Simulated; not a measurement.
# V_O (site 2) in ZrO2 (Pca2_1), charge +2, part 2 of 2

Aim: the structure, spin and electronic states of V_O (site 2) in ZrO2 (Pca2_1) with charge +2. The model is a cell of 96 host atoms with 1 O taken out.

Plane-wave PAW DFT, PBEsol; relaxation and single points of a defect supercell at fixed charge in a uniform background.

So far: Set-up; Geometry, PBEsol.

## 3. Single point on the relaxed structure

Level of this step: plane-wave PAW DFT, PBEsol; single point of a charged defect supercell on the structure relaxed with PBEsol; PAW set soft_1.

Defect states can disperse in a cell of this size, so the energy is taken again at a 2×2×2 shifted mesh, on the relaxed structure. This run also reports how far each state near the gap is spread.

The sampling is now a 2×2×2 shifted mesh.

Contents of qp2.point/input.yaml:

```yaml
crystal:
  checkpoint: "../qp2.relax.run"
  host: checkpoint
total_charge: 2
basis:
  ecutwfc: 420
  xc_grid: 2
hamiltonian:
  xc: pbesol
  pseudopotentials: { kind: paw, paw: { folder: soft_1 }, xc_functional: pbe }
kpoints:
  mp_grid: { grid: [2, 2, 2], shift: [0.5, 0.5, 0.5] }
scf:
  occupations: { method: fermi_dirac, width: 0.01 }
  max_iter: 60
output:
  forces: true
  eigenvalues: true
  charged_corrections:
    epsilon: [5.41, 5.73, 5.43]
    static_epsilon: [22.67, 29.02, 27.41]
    defect_position: [0.268601, 0.730942, 0.500039]
  eigenstates: { localisation: true }
  populations: true
  band_densities: [{ bands: [v1, v1] }, { bands: [c1, c1] }]
  write_density: true
  write_potential: true
  volumetric_format: npy
  elf: true
checkpoint:
  read: "../qp2.relax.run"
  write: "../qp2.point.run"
  compress: false
  write_wavefunctions: false
  write_every: 100000
```

Started as:

```console
$ dft run input.yaml --threads 8 --pin off --max-ram 15073MiB --backend cpu --events-out ev --progress --plain --runs-dir out
```

Numbers of over 12 decimals in the logs are rounded to 6 here.

Output:

```text
[...]
crystal.checkpoint: the structure is that of <dir>, a `relax` run, at its step 7: its result, under pbesol at a charge of 2 e; 95 atoms read, 0 with a starting moment; crystal.structure_sha256 for this input is
[...]
Crystal: 95 atoms, lattice volume = 1076.888 Å³
Basis set: ecut = 420 eV, 21045 PW (Γ), exchange–correlation on 144×160×144 points (8 copies of the dense FFT grid, shifted against one another)
Bands: 475, of which v1, the nominal top of the filled ones, is band 380 counted from 1 (379 counted from 0)
Symmetry: 1 space group operations
[...]
k-points: 4 of 8 (time reversal used)
[...]
SCF iter   5: F=-167647.325870 eV  HF=-167647.325870 eV  |F-HF|=3.53e-8  |Δ(HF+E_count)|=   7.80e-8  Δρ=2.43e-6  dr2=5.43e-8  ethr=1.32e-11  ⟨swp⟩=10.0  Hψ=10942  notcnv=0
SCF 1 converged in 5 iterations: F = -167647.325870 eV  dr2 = 5.43e-8
[...]
SCF converged after 5 iterations
Free energy (F): -167647.325870 eV
[...]
Internal energy: -167647.325870 eV  (E = F + TS)
E sigma→0 (E₀):  -167647.325870 eV
Fermi energy:    12.706109 eV
[...]
--- Forces (eV/Å), atoms counted from 1 ---
  atom   1  Zr     0.00606345     0.00257915    -0.00209104
  atom   2  Zr    -0.00159597     0.00659001    -0.00407674
  [... 1 atom left out ...]
  atom   4  Zr    -0.00214307    -0.00188714    -0.00615611
  [... 4 atoms left out ...]
  atom   9  O      0.00496667     0.00053005     0.00275023
  [... 19 atoms left out ...]
  atom  29  Zr    -0.01518227     0.00138547     0.00100150
  [... 2 atoms left out ...]
  atom  32  Zr     0.01580443    -0.01162998    -0.00429556
  atom  33  O      0.00253481    -0.00292454    -0.00863908
  [... 7 atoms left out ...]
  atom  41  O      0.00079305     0.00244952     0.00295808
  atom  42  O      0.00493902     0.00073636     0.00324773
  atom  43  O     -0.00353453     0.00572067    -0.00247003
  [... 46 atoms left out ...]
  atom  90  O     -0.00370081    -0.00008592    -0.00224104
  [... 5 atoms left out ...]
  max |Σ_I F_I| component: 3.86e-5 eV/Å
[...]
F Makov-Payne    = n/a  (the rows are of the electrons' constant alone; dft place-levels tells what screens the charge)
[...]
--- Band table (eV) ---
[...]
[... further k-points left out ...]
--- Löwdin populations: 95 sites ---
  site symbol       q [e]
     0     Zr     10.5743
     1     Zr     10.5549
  [... 1 atom left out ...]
     3     Zr     10.5786
  [... 4 atoms left out ...]
     8      O      6.6932
  [... 19 atoms left out ...]
    28     Zr     10.5827
  [... 2 atoms left out ...]
    31     Zr     10.5694
    32      O      6.7048
  [... 7 atoms left out ...]
    40      O      6.6867
    41      O      6.6701
    42      O      6.6766
  [... 46 atoms left out ...]
    89      O      6.7027
  [... 5 atoms left out ...]
  spilling = 0.004108 (of n_electrons = 760.000000)
--- Band densities, each state counted as filled ---
  window                                       electrons  max residual (eV)  cut levels
  bands: [v1, v1]                               2.000000             1.5e-9           0
  bands: [c1, c1]                               2.000000             1.5e-4           0
```

Wall time 88 s (8 threads of Arm Neoverse V2, shared host); peak memory 8.4 GiB; 11 min of CPU time.

The column dr2 measures how far the density is from self-consistency, as an energy; F and HF (Harris–Foulkes) agree once it is small.

Under PBEsol at a 2×2×2 shifted mesh the largest force component on this structure is 0.02 eV/Å.

From eigenstates.tsv, first k-point; energies on the run's zero. The participation number counts the atoms that a state is spread over, of 95; bands count from 0.

```tsv
spin	band	energy (eV)	occupation	participation	largest share on	share
both	374	10.732	2.00	32.3	O45	0.08
both	375	10.746	2.00	22.9	O84	0.12
both	376	10.782	2.00	38.1	O41	0.07
both	377	10.832	2.00	31.0	O58	0.07
both	378	10.931	2.00	29.6	O17	0.06
both	379	10.958	2.00	35.1	O65	0.06
both	380	14.478	0.00	16.3	Zr32	0.14
both	381	14.908	0.00	46.5	Zr77	0.07
both	382	14.948	0.00	37.3	Zr27	0.10
both	383	15.006	0.00	54.2	Zr29	0.04
both	384	15.094	0.00	49.4	Zr31	0.05
```

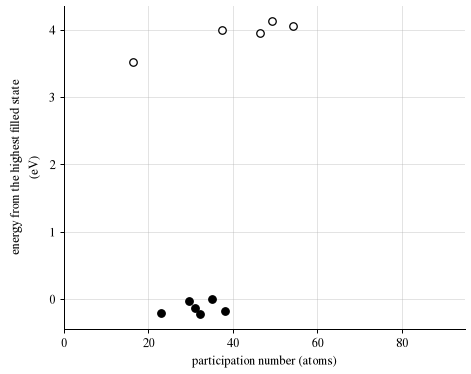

States next to the filling edge at the first k-point: energy against spread. Filled marks are occupied, open marks empty.

Under PBEsol at the first k-point of a 2×2×2 shifted mesh, the highest filled state is spread over 35 of 95 atoms, and the lowest empty one, 3.52 eV above it, is spread over 16 of 95 atoms.

Löwdin populations of the atoms near the centre, and their excess over far atoms of the same element, which can also hold differences between inequivalent host sites (the log counts sites from 0):

```tsv
atom	distance from the centre (Å)	electrons	excess
Zr4	2.27	10.579	0.022
O9	2.28	6.693	0.041
O41	2.35	6.687	0.035
Zr1	2.36	10.574	0.018
O33	2.39	6.705	0.053
Zr29	2.44	10.583	0.027
O43	2.48	6.677	0.025
O90	2.56	6.703	0.051
```

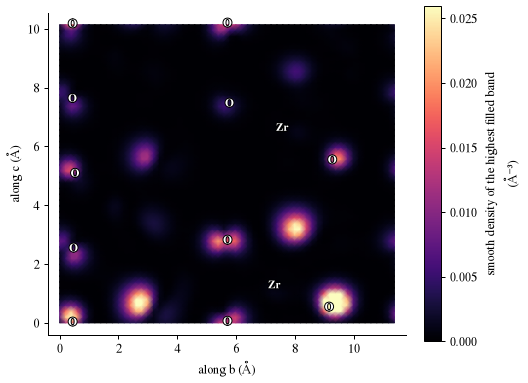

Smooth density of the highest filled band in the bc plane at fractional x = 0.269, through the centre, with atoms of Zr and O within 0.45 Å of it.

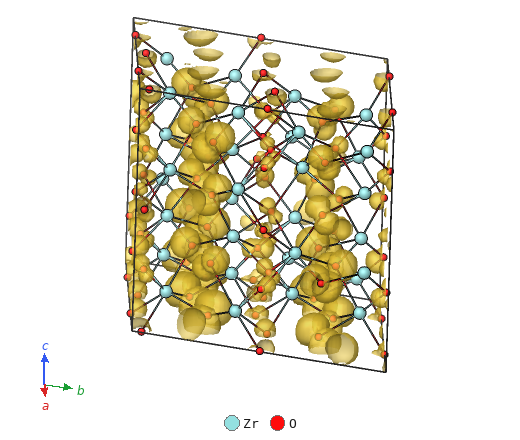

Surface of smooth density of the highest filled band = 0.0057 Å⁻³, which holds about 70 % of the integral of its size. Bonds to atoms that aren't drawn are left out.

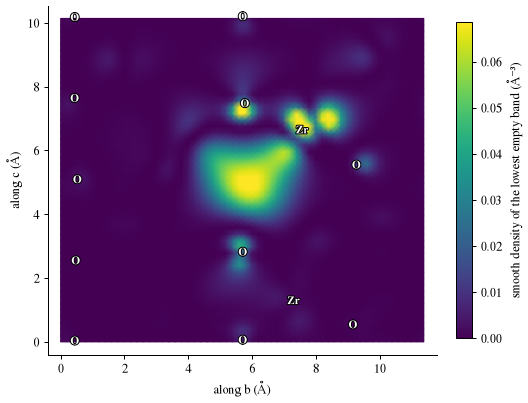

Smooth density of the lowest empty band in the bc plane at fractional x = 0.269, through the centre, with atoms of Zr and O within 0.45 Å of it.

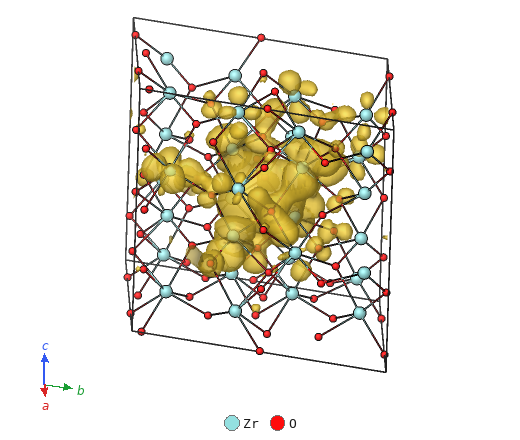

Surface of smooth density of the lowest empty band = 0.0067 Å⁻³, which holds about 70 % of the integral of its size. Bonds to atoms that aren't drawn are left out.

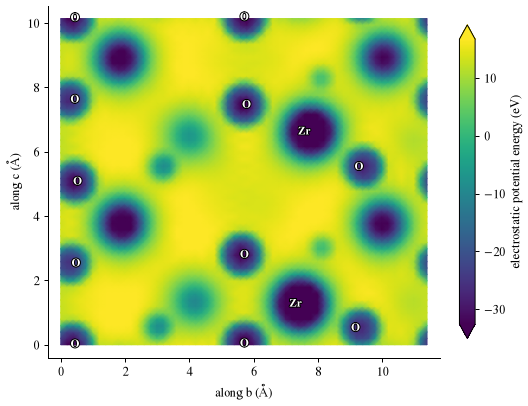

Electrostatic potential energy in the bc plane at fractional x = 0.269, through the centre, with atoms of Zr and O within 0.45 Å of it. With pseudopotentials it is smooth inside the atoms' cores, unlike the true potential.

From the caveats of place-levels on the PBEsol run of this state at a 2×2×2 shifted mesh, each cut to its opening words:

- charge +2: it parts from the run at its places by a charge that spreads by about 2.4 Å along one vector (1.7 Å or more is wide), by its potential at epsilon [5.41, 5.73, [...]
- charge +2: the far atoms show a dipole or second moment of the defect's charge, for which the correction takes or leaves out 0.063 eV: further moments aren't read, and [...]
- charge +2: its displacements don't fall off away from the defect: farther atoms stand 0.037 Å off the host's places

## 4. Summary of results

```json
{"charge": "+2", "total moment": "none, the run has no spin polarisation", "energy gained in the first finished relaxation of this state as set up": "4.67 eV, from the randomly displaced start", "largest displacement from the ideal sites": "0.47 Å", "atoms nearest to the centre": "Zr 2.27, O 2.28, O 2.35, Zr 2.36, O 2.39, Zr 2.44, O 2.48 Å", "highest filled state at the first k-point": "spread over 35 of 95 atoms", "lowest empty state at the first k-point": "3.52 eV above it, spread over 16 of 95 atoms"}
```

**Reading.** At charge +2 the cell relaxes by 4.67 eV from its start (a figure that depends in part on that start) in its first finished relaxation; after the last one (PBEsol) atoms stand up to 0.47 Å from the ideal sites; at the first k-point the highest filled state is spread over 35 of 95 atoms and the lowest empty one lies 3.52 eV above it. place-levels (PBEsol) holds charge +2 at 0 μB, and puts (+2/+1) at 2.51 eV above the valence top, with a gap of 3.86 eV. The energy fell by 4.668 eV from the randomly displaced start; against the sites as typed, Zr32 ends farthest off, by 0.47 Å, once the mean shift is taken out. Against a neutral run at the same places, place-levels reads the difference in charge as wide (2.41 Å where it is widest against the cell, wide from 1.75 Å); the carrier so read can be that of either run. Keep in mind: PBEsol makes the gap too small and tends to spread out bound carriers.

[Logs are printed without paths, hosts, clocks, repeated set-up lines and the standing remarks that a program may print on its own settings, such as how far it seeks lower states.]

[Hosts, paths, dates, database ids (printed as entryN), source tags and the programs' standing remarks are cut or masked in the printed files.]

[A defect's name tells the site on which it was built; relaxed atoms can leave that site.]

[For some hosts the program warned that the k-mesh of the response run may be too coarse for force constants and the static dielectric constant; such warnings are not shown here.]
